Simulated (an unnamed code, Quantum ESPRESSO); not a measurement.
# RbCl (Fm-3m): Raman and infrared activity, part 2 of 3

Which lines does RbCl (Fm-3m) show in Raman and infrared spectra?

Quantum ESPRESSO 8.0 development, patched; DFT LDA, scalar-relativistic, plane waves, PseudoDojo norm-conserving pseudopotentials.

So far. Step 2 (A probe with smearing): A gap of 4.6 eV opens on this mesh, so the crystal is taken as an insulator; the start stands at -1.4 GPa. Step 4 (Ground state): The cell stands at -0.025 GPa, close enough for phonons. The relaxed cell has a = 6.378 Å (conventional setting).

The database entry behind the starting cell differs from later determinations by our own check (about 0.5 % short), so it need not match the best structure at ambient conditions.

### 5. Linear response at Γ

At q = 0 one unit cell holds all displacements; symmetry groups them into irreducible representations that are solved one by one. The response to a field gives ε∞ and the Born charges, which polar modes need. Third-order response adds the Raman tensors.

Contents of ph.in:

```
phonons
&inputph
   prefix = 'x'
   outdir = './tmp'
   fildyn = 'g.dyn'
   tr2_ph = 1.0d-18
   epsil = .true.
   lraman = .true.
   elop = .true.
/
0.000000000000 0.000000000000 0.000000000000
```

Run with:

```bash
OMP_NUM_THREADS=1 mpirun -n 2 ph.x -nk 2 -in ph.in > ph.out
```

The program printed:

```text
[banners, grids, parts of the stress and lines that vanish by symmetry left out]
[banner, memory and clock lines left out]
Program PHONON v.8.0dev

     Dynamical matrices for q-points given in input
     (   1q-points):
       N         xq(1)         xq(2)         xq(3)
       1   0.000000000   0.000000000   0.000000000

     ./tmp/x.save/

     IMPORTANT: XC functional enforced from input :
     Exchange-correlation= PW
                           (   1   4   0   0   0   0   0)
     Any further DFT definition will be discarded
     Please, verify this is what you really want

     G-vector sticks info

     Reading collected, re-writing distributed wavefunctions in ./tmp/

     Number and degeneracy of irreps per q-point
       N         xq(1)         xq(2)         xq(3)   N irreps
       1   0.000000000   0.000000000   0.000000000       2
        3   3

     Calculation of q =    0.0000000   0.0000000   0.0000000

     phonons

     bravais-lattice index     =            0
     lattice parameter (alat)  =       8.5221  a.u.
     unit-cell volume          =     437.6531 (a.u.)^3
     number of atoms/cell      =            2
     number of atomic types    =            2
     kinetic-energy cut-off    =      56.0000  Ry
     charge density cut-off    =     224.0000  Ry
     convergence threshold     =      1.0E-18
     beta                      =       0.7000
     number of iterations used =            4
     Exchange-correlation= PW
                           (   1   4   0   0   0   0   0)

     celldm(1)=    8.52213  celldm(2)=    0.00000  celldm(3)=    0.00000
     celldm(4)=    0.00000  celldm(5)=    0.00000  celldm(6)=    0.00000

     crystal axes: (cart. coord. in units of alat)
               a(1) = ( -0.7071  0.0000  0.7071 )
               a(2) = (  0.0000  0.7071  0.7071 )
               a(3) = ( -0.7071  0.7071  0.0000 )

     reciprocal axes: (cart. coord. in units 2 pi/alat)
               b(1) = ( -0.7071 -0.7071  0.7071 )
               b(2) = (  0.7071  0.7071  0.7071 )
               b(3) = ( -0.7071  0.7071 -0.7071 )

     Atoms inside the unit cell:

     Cartesian axes

     site n.  atom      mass           positions (alat units)
        1  Rb     85.4678   tau(    1) = (    0.00000    0.00000    0.00000  )
        2  Cl     35.4500   tau(    2) = (   -0.70711    0.70711    0.70711  )

     Computing dynamical matrix for
                    q = (   0.0000000   0.0000000   0.0000000 )

     49 Sym.Ops. (with q -> -q+G )

     G cutoff =  412.0832  (  24933 G-vectors)     FFT grid: ( 45, 45, 45)
     number of k points=    16
                       cart. coord. in units 2pi/alat
        k(    1) = (   0.0000000   0.0000000   0.0000000), wk =   0.0092593
        k(    2) = (  -0.1178511   0.1178511  -0.1178511), wk =   0.0740741
        k(    3) = (  -0.2357023   0.2357023  -0.2357023), wk =   0.0740741
        [... further k-points left out ...]

     PseudoPot. # 1 for Rb read from file:
     ./pseudo/Rb.upf
     Pseudo is Norm-conserving + core correction, Zval =  9.0

     PseudoPot. # 2 for Cl read from file:
     ./pseudo/Cl.upf
     Pseudo is Norm-conserving + core correction, Zval =  7.0

     Mode symmetry, O_h (m-3m)  point group:

     Electric field:
     Dielectric constant
     Born effective charges as d Force / d E
     Raman tensor
     Electro-optic tensor

     Atomic displacements:
     There are    2 irreducible representations

     Representation     1      3 modes -  To be done

     Representation     2      3 modes -  To be done

     Alpha used in Ewald sum =   2.2000

     Electric Fields Calculation

     The passes end when |ddv_scf|^2 is under  6.1E-20 (on this mesh; tr2_ph alone asks  1.0E-18)

      iter #   1   av.it.:   5.8
      thresh= 1.000E-02 alpha_mix =  0.700 |ddv_scf|^2 =  9.873E-08

      [... iterations left out ...]
      iter #   9   av.it.:  11.1
      thresh= 3.016E-11 alpha_mix =  0.700 |ddv_scf|^2 =  7.712E-21

     End of electric fields calculation

          Dielectric constant in cartesian axis

          (       2.519957908      -0.000000000       0.000000000 )
          (       0.000000000       2.519957908       0.000000000 )
          (       0.000000000       0.000000000       2.519957908 )

          Effective charges (d Force / dE) in cartesian axis without acoustic sum rule applied (asr)

           atom    1  Rb    Mean Z*:        1.15806
      Ex  (        1.15806       -0.00000       -0.00000 )
      Ey  (       -0.00000        1.15806        0.00000 )
      Ez  (       -0.00000        0.00000        1.15806 )
           atom    2  Cl    Mean Z*:       -1.15810
      Ex  (       -1.15810        0.00000       -0.00000 )
      Ey  (       -0.00000       -1.15810        0.00000 )
      Ez  (       -0.00000        0.00000       -1.15810 )

          Effective charges Sum: Mean:       -0.00004
             -0.00004       -0.00000       -0.00000
             -0.00000       -0.00004        0.00000
             -0.00000        0.00000       -0.00004

          Effective charges (d Force / dE) in cartesian axis with asr applied:
           atom    1  Rb    Mean Z*:        1.15808
      E*x (        1.15808       -0.00000        0.00000 )
      E*y (       -0.00000        1.15808       -0.00000 )
      E*z (        0.00000       -0.00000        1.15808 )
           atom    2  Cl    Mean Z*:       -1.15808
      E*x (       -1.15808        0.00000       -0.00000 )
      E*y (        0.00000       -1.15808        0.00000 )
      E*z (       -0.00000        0.00000       -1.15808 )

     Calling punch_plot_e
     Writing on file  drho

     Computing Pc [DH,Drho] |psi>

     Derivative coefficient:  0.001000    Threshold: 1.00E-12
     Message from routine dhdrhopsi:
     some bands at k + dk did not converge to eth_ns: the Raman tensors may be inaccurate, compare with a run at another eth_ns or dek
     Non-scf  u_k: avg # of iterations = 18.9
     Non-scf Du_k: avg # of iterations = 27.8

          Dielectric constant from finite-differences

          (       2.519951616       0.000000000       0.000000000 )
          (       0.000000000       2.519951616      -0.000000000 )
          (       0.000000000      -0.000000000       2.519951616 )

              Electro-optic tensor is defined as
            the derivative of the dielectric tensor
              with respect to one electric field
                 units are Rydberg a.u.

            to obtain the static chi^2 multiply by 1/2

            to convert to pm/Volt multiply per 2.7502

          Electro-optic tensor in cartesian axis:

          (      -0.000000000       0.000000000      -0.000000000 )
          (      -0.000000000       0.000000000      -0.000000000 )
          (       0.000000000       0.000000000       0.000000000 )

          (       0.000000000       0.000000000      -0.000000000 )
          (       0.000000000       0.000000000       0.000000000 )
          (      -0.000000000      -0.000000000      -0.000000000 )

          (      -0.000000000       0.000000000      -0.000000000 )
          (      -0.000000000       0.000000000      -0.000000000 )
          (       0.000000000       0.000000000       0.000000000 )

          Electro-optic tensor: contribution #   1

          (      -0.000000000      -0.000000000       0.000000000 )
          (       0.000000000       0.000000000       0.000000000 )
          (      -0.000000000      -0.000000000       0.000000000 )

          (       0.000000000      -0.000000000       0.000000000 )
          (       0.000000000       0.000000000      -0.000000000 )
          (      -0.000000000      -0.000000000      -0.000000000 )

          (      -0.000000000      -0.000000000      -0.000000000 )
          (       0.000000000      -0.000000000       0.000000000 )
          (      -0.000000000      -0.000000000      -0.000000000 )

          Electro-optic tensor: contribution #   2

          (       0.000000000       0.000000000      -0.000000000 )
          (      -0.000000000       0.000000000      -0.000000000 )
          (       0.000000000      -0.000000000       0.000000000 )

          (       0.000000000       0.000000000      -0.000000000 )
          (       0.000000000      -0.000000000       0.000000000 )
          (      -0.000000000       0.000000000      -0.000000000 )

          (      -0.000000000      -0.000000000       0.000000000 )
          (      -0.000000000      -0.000000000      -0.000000000 )
          (       0.000000000      -0.000000000       0.000000000 )

     Computing Second order response

      iter #   1   av.it.:   7.7
      thresh= 1.000E-02 alpha_mix =  0.700 |ddv_scf|^2 =  2.436E-07

      [... iterations left out ...]
      iter #  10   av.it.:  11.4
      thresh= 1.307E-11 alpha_mix =  0.700 |ddv_scf|^2 =  1.130E-21

          Raman tensor (au^-1) in cartesian axis

           atom      1
          (      -0.000000000      -0.000000000      -0.000000000 )
          (       0.000000000       0.000000000      -0.000000000 )
          (      -0.000000000      -0.000000000       0.000000000 )

          (       0.000000000       0.000000000       0.000000000 )
          (       0.000000000       0.000000000       0.000000000 )
          (      -0.000000000       0.000000000       0.000000000 )

          (      -0.000000000      -0.000000000      -0.000000000 )
          (      -0.000000000       0.000000000      -0.000000000 )
          (      -0.000000000      -0.000000000      -0.000000000 )

           atom      2
          (      -0.000000000      -0.000000000      -0.000000000 )
          (       0.000000000      -0.000000000      -0.000000000 )
          (      -0.000000000       0.000000000      -0.000000000 )

          (      -0.000000000      -0.000000000      -0.000000000 )
          (       0.000000000       0.000000000       0.000000000 )
          (      -0.000000000       0.000000000      -0.000000000 )

          (       0.000000000       0.000000000       0.000000000 )
          (       0.000000000      -0.000000000       0.000000000 )
          (      -0.000000000       0.000000000       0.000000000 )

     Raman tensor (A^2)

     atom #    1    pol.  1
     -0.349392696580E-22     -0.349392696580E-22     -0.349392696580E-22
      0.259073496103E-22      0.259073496103E-22     -0.957858889262E-22
     -0.301143228957E-21     -0.301143228957E-21      0.185629725190E-21
     atom #    1    pol.  2
      0.335131770189E-22      0.444227857080E-21      0.200841380007E-21
      0.261687999275E-21      0.185629725190E-21      0.307322963726E-21
[...]
atom #    1    pol.  3
[...]
atom #    2    pol.  1
[...]
atom #    2    pol.  2
[...]
atom #    2    pol.  3
[...]
-0.453304342522E-21      0.334686116239E-22      0.276855088697E-21

     Representation #   1 modes #   1   2   3

     Self-consistent Calculation

     The passes end when |ddv_scf|^2 is under  6.1E-20 (on this mesh; tr2_ph alone asks  1.0E-18)

      iter #   1   av.it.:   5.9
      thresh= 1.000E-02 alpha_mix =  0.700 |ddv_scf|^2 =  2.360E-07

      [... iterations left out ...]
      iter #   8   av.it.:  11.2
      thresh= 4.145E-10 alpha_mix =  0.700 |ddv_scf|^2 =  6.026E-20

     End of self-consistent calculation

     Convergence has been achieved

     Representation #   2 modes #   4   5   6

     Self-consistent Calculation

     The passes end when |ddv_scf|^2 is under  6.1E-20 (on this mesh; tr2_ph alone asks  1.0E-18)

      iter #   1   av.it.:   6.0
      thresh= 1.000E-02 alpha_mix =  0.700 |ddv_scf|^2 =  2.725E-07

      [... iterations left out ...]
      iter #   9   av.it.:  11.1
      thresh= 2.895E-11 alpha_mix =  0.700 |ddv_scf|^2 =  1.104E-21

     End of self-consistent calculation

     Convergence has been achieved

     Number of q in the star =    1
     List of q in the star:
          1   0.000000000   0.000000000   0.000000000

          Dielectric constant in cartesian axis

          (       2.519957908      -0.000000000       0.000000000 )
          (       0.000000000       2.519957908       0.000000000 )
          (       0.000000000       0.000000000       2.519957908 )

          Effective charges (d Force / dE) in cartesian axis without acoustic sum rule applied (asr)

           atom    1  Rb    Mean Z*:        1.15806
      Ex  (        1.15806       -0.00000       -0.00000 )
      Ey  (       -0.00000        1.15806        0.00000 )
      Ez  (       -0.00000        0.00000        1.15806 )
           atom    2  Cl    Mean Z*:       -1.15810
      Ex  (       -1.15810        0.00000       -0.00000 )
      Ey  (       -0.00000       -1.15810        0.00000 )
      Ez  (       -0.00000        0.00000       -1.15810 )

          Effective charges Sum: Mean:       -0.00004
             -0.00004       -0.00000       -0.00000
             -0.00000       -0.00004        0.00000
             -0.00000        0.00000       -0.00004

          Effective charges (d Force / dE) in cartesian axis with asr applied:
           atom    1  Rb    Mean Z*:        1.15808
      E*x (        1.15808       -0.00000        0.00000 )
      E*y (       -0.00000        1.15808       -0.00000 )
      E*z (        0.00000       -0.00000        1.15808 )
           atom    2  Cl    Mean Z*:       -1.15808
      E*x (       -1.15808        0.00000       -0.00000 )
      E*y (        0.00000       -1.15808        0.00000 )
      E*z (       -0.00000        0.00000       -1.15808 )

     Diagonalizing the dynamical matrix

     q = (    0.000000000   0.000000000   0.000000000 )

 **************************************************************************
     freq (    1) =      -0.015349 [THz] =      -0.511997 [cm-1]
     freq (    2) =      -0.015349 [THz] =      -0.511997 [cm-1]
     freq (    3) =      -0.015349 [THz] =      -0.511997 [cm-1]
     freq (    4) =       3.954950 [THz] =     131.922929 [cm-1]
     freq (    5) =       3.954950 [THz] =     131.922929 [cm-1]
     freq (    6) =       3.954950 [THz] =     131.922929 [cm-1]
 **************************************************************************

     Mode symmetry, O_h (m-3m)  point group:

     freq (   1-   3) =         -0.5  [cm-1]   --> T_1u G_15  G_4- I
     freq (   4-   6) =        131.9  [cm-1]   --> T_1u G_15  G_4- I
```

Numbers from this step:

* miss of the charge sum rule: 4.00e-5 e
* largest acoustic frequency at the zone centre before the sum rule: -0.51 cm⁻¹
* highest optical zone-centre mode (no LO-TO term): 131.9 cm⁻¹
* lowest optical zone-centre mode: 131.9 cm⁻¹
* mean high-frequency dielectric constant: 2.52
* largest Born charge in size (third of the trace): 1.158 e

Born charge (rows field, columns displacement), before the sum rule (e), principal values of the symmetric part by kind of site:

| atom | atoms with these values | low | middle | high | mean |
| --- | --- | --- | --- | --- | --- |
| Rb1 | 1 | 1.16 | 1.16 | 1.16 | 1.16 |
| Cl2 | 1 | -1.16 | -1.16 | -1.16 | -1.16 |

In full for Cl2:

```
-1.16  0.00  0.00
 0.00 -1.16  0.00
 0.00  0.00 -1.16
```

High-frequency dielectric tensor:

```
2.52 0.00 0.00
0.00 2.52 0.00
0.00 0.00 2.52
```

The acoustic modes at Γ come out as far as 0.5 cm⁻¹ from zero, where they should vanish, a small numerical error; the Born charges miss their sum rule by 4.0e-5 e, which is good.

### 6. Zone-centre analysis

A rigid shift of the crystal must cost nothing, but grids and finite bases break this; the acoustic sum rule is imposed before the matrix is diagonalised again. With Born charges the intensities follow, and the static dielectric tensor.

Contents of dynmat.in:

```
&input
   fildyn = 'g.dyn'
   asr = 'simple'
   fileig = 'dynmat.eig'
   lperm = .true.
/
```

Run with:

```bash
dynmat.x -in dynmat.in > dynmat.out
```

The program printed:

```text
[banner, memory and clock lines left out]
Program DYNMAT v.8.0dev

     Reading Dynamical Matrix from file g.dyn
     ...Force constants read
     ...epsilon and Z* read
     ...Raman cross sections read
     A direction for q was not specified:TO-LO splitting will be absent

     Polarizability (A^3 units)
     multiply by 0.663723 for Clausius-Mossotti correction (not under assume_isolated = 'mt')
         7.844316    0.000000    0.000000
        -0.000000    7.844316    0.000000
         0.000000    0.000000    7.844316

     IR activities are in (D/A)^2/amu units

# mode   [cm-1]    [THz]      IR
    1     -0.00   -0.0000    0.0000
    2     -0.00   -0.0000    0.0000
    3     -0.00   -0.0000    0.0000
    4    131.92    3.9550    1.2349
    5    131.92    3.9550    1.2349
    6    131.92    3.9550    1.2349

Electronic dielectric permittivity tensor (relative, adimensional)
         2.519958    0.000000    0.000000
        -0.000000    2.519958    0.000000
         0.000000    0.000000    2.519958

 ... with zone-center polar mode contributions
         4.853347    0.000000    0.000000
         0.000000    4.853347    0.000000
         0.000000    0.000000    4.853347
```

Numbers from this step:

```yaml
mean_static_dielectric_constant: 4.853
```

Unit eigenvectors of the mass-weighted matrix after the sum rule; no LO-TO term. Modes at Γ, with each element's share of the kinetic energy:

| mode | frequency (cm⁻¹) | symmetry | Rb % | Cl % |
| --- | --- | --- | --- | --- |
| 1 | 0.0 | acoustic | 71 | 29 |
| 2 | 0.0 | acoustic | 71 | 29 |
| 3 | 0.0 | acoustic | 71 | 29 |
| 4 | 131.9 | T1u | 29 | 71 |
| 5 | 131.9 | T1u | 29 | 71 |
| 6 | 131.9 | T1u | 29 | 71 |

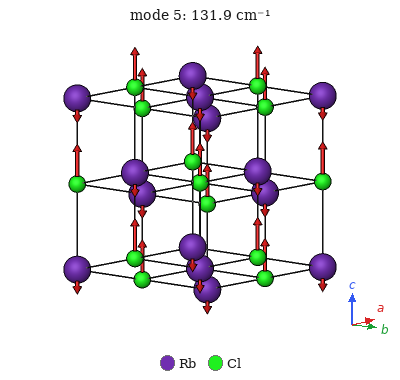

Displacement patterns of mode 5 at Γ; arrows are exaggerated. Some periodic images of atoms are drawn too.

Degenerate modes summed, no LO-TO term. Lines of the infrared spectrum (strongest = 100):

| position (cm⁻¹) | lines merged | label | IR intensity, relative |
| --- | --- | --- | --- |
| 132 | 3 | T1u | 100 |

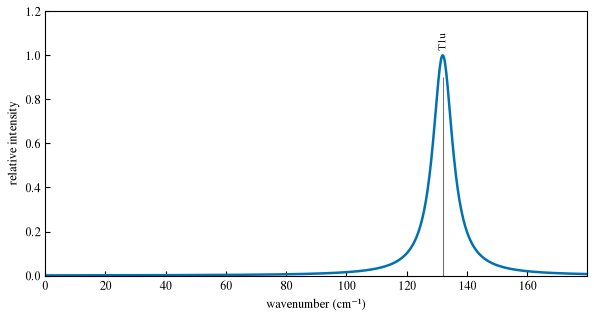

The infrared spectrum, broadened with Lorentzians of width 8 cm⁻¹; bars mark the lines.

Static dielectric tensor (ions relaxed, fixed cell):

```
4.85 0.00 0.00
0.00 4.85 0.00
0.00 0.00 4.85
```

The rule moves no optical mode by more than 0.1 cm⁻¹.

### 7. Sum rules set otherwise (asr no)

Without the rule the raw error of the acoustic modes shows.

Contents of dynmat.in:

```
&input
   fildyn = 'g.dyn'
   asr = 'no'
   fileig = 'dynmat.eig'
   lperm = .true.
/
```

Run with:

```bash
dynmat.x -in dynmat.in > dynmat.out
```

The program printed:

```text
[banner, memory and clock lines left out]
Program DYNMAT v.8.0dev

     Reading Dynamical Matrix from file g.dyn
     ...Force constants read
     ...epsilon and Z* read
     ...Raman cross sections read
     A direction for q was not specified:TO-LO splitting will be absent

     Polarizability (A^3 units)
     multiply by 0.663723 for Clausius-Mossotti correction (not under assume_isolated = 'mt')
         7.844316    0.000000    0.000000
        -0.000000    7.844316    0.000000
         0.000000    0.000000    7.844316

     IR activities are in (D/A)^2/amu units

# mode   [cm-1]    [THz]      IR
    1     -0.51   -0.0154    0.0000
    2     -0.51   -0.0154    0.0000
    3     -0.51   -0.0154    0.0000
    4    131.92    3.9549    1.2349
    5    131.92    3.9549    1.2349
    6    131.92    3.9549    1.2349

Electronic dielectric permittivity tensor (relative, adimensional)
         2.519958    0.000000    0.000000
        -0.000000    2.519958    0.000000
         0.000000    0.000000    2.519958

 ... with zone-center polar mode contributions
         4.853443    0.000000    0.000000
         0.000000    4.853443   -0.000000
         0.000000   -0.000000    4.853443
```

Zone-centre frequencies as printed; negative means imaginary. Modes:

| mode | frequency (cm⁻¹) |
| --- | --- |
| 1 | -0.51 |
| 2 | -0.51 |
| 3 | -0.51 |
| 4 | 131.9 |
| 5 | 131.9 |
| 6 | 131.9 |

Against the first rule no mode moves by more than 0.6 cm⁻¹.

(Part 2 of 3 ends here.)

[Host names and launcher messages were left out of these logs when they were recorded.]

[Logs are printed without paths, hosts, clocks, repeated set-up lines and the standing remarks that a program may print on its own settings, such as how far it seeks lower states.]

[Hosts, paths, dates, database ids (printed as entryN), source tags and the programs' standing remarks are cut or masked in the printed files.]
